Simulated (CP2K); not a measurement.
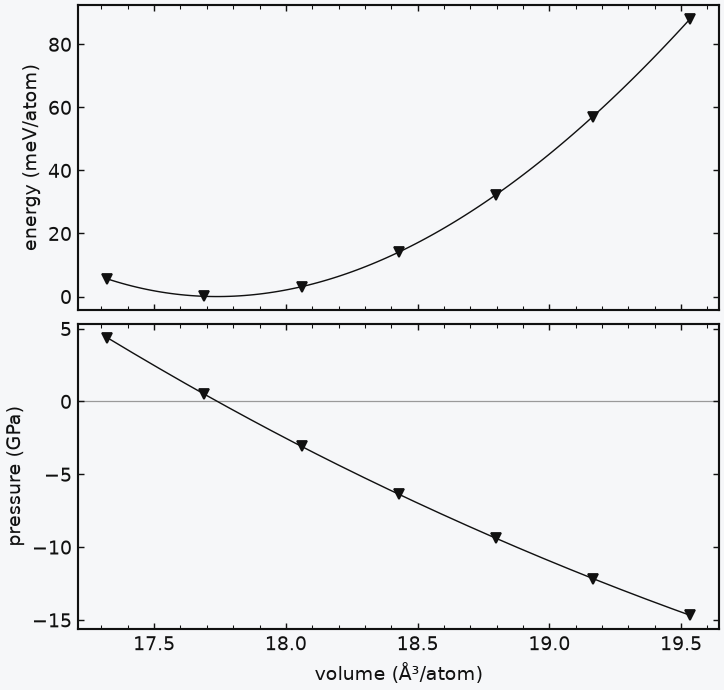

The picture above shows the energy and pressure against volume for Nb, space group Im-3m (No. 229).

The given structure:
```
Nb
1.0
     2.88205    0.00000    0.00000
    -0.96068    2.71722    0.00000
    -0.96068   -1.35861    2.35318
Nb
1
Direct
  0.00000 0.00000 0.00000
```

Calculation (CP2K 2026.2): DFT in Gaussian orbitals with a plane-wave density, no spin polarisation; energies at scaled volumes of the given cell, shape and fractions fixed, counted from the fit's minimum, third-order Birch-Murnaghan fit. Level: PBEsol.

k mesh 11×11×11; occupations Fermi–Dirac; smearing width 0.05 eV; potentials GTH PBE with UZH TZVP basis; density cutoff 6123 eV; program settings ngrids 4, basis sets Nb TZVP-MOLOPT-PBE-GTH-q13, cutoff ry 450 Ry, rel cutoff ry 60 Ry.

> How stiff is the solid, and where is its volume at rest?

A third-order Birch–Murnaghan fit gives V0 = 17.74 Å³/atom, B0 = 178 GPa and B′ = 3.1.

> How does the pressure vary with volume?

It falls from 4.37 GPa at volume 17.32 Å³/atom to −14.68 GPa at 19.53 Å³/atom, and changes sign near 17.74 Å³/atom.

The PBEsol equation of state behind this needed 5.9 min (wall time) on 2 threads of Arm Neoverse V2. The host was shared with other jobs, which can slow a run.
